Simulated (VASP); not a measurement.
# How the atoms of Te vibrate

Tellurium (Te, space group P3₁21, No. 152), a = 4.276 Å and c = 5.934 Å. The arrows show how the atoms move in two of the vibrations at the zone centre; half a period later all arrows turn round. Modes computed with LDA in VASP, at the computed lattice constants.

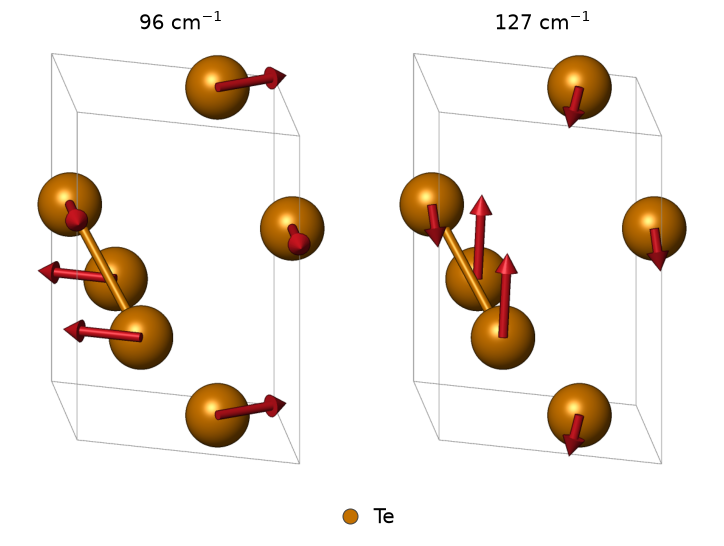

- The mode at 96 cm⁻¹. It absorbs no infrared light.
- The mode at 127 cm⁻¹ is twofold, so the motion can also point elsewhere. It absorbs infrared light.

Cost of the run (VASP, DFPT phonons and dielectric response, LDA, Te, 3 atoms, k-mesh 8×8×6, cutoff 450 eV): 14 min of wall time on 2 MPI ranks of Intel Xeon Platinum 8259CL at 2.50GHz (Skylake/Cascade Lake), shared host.
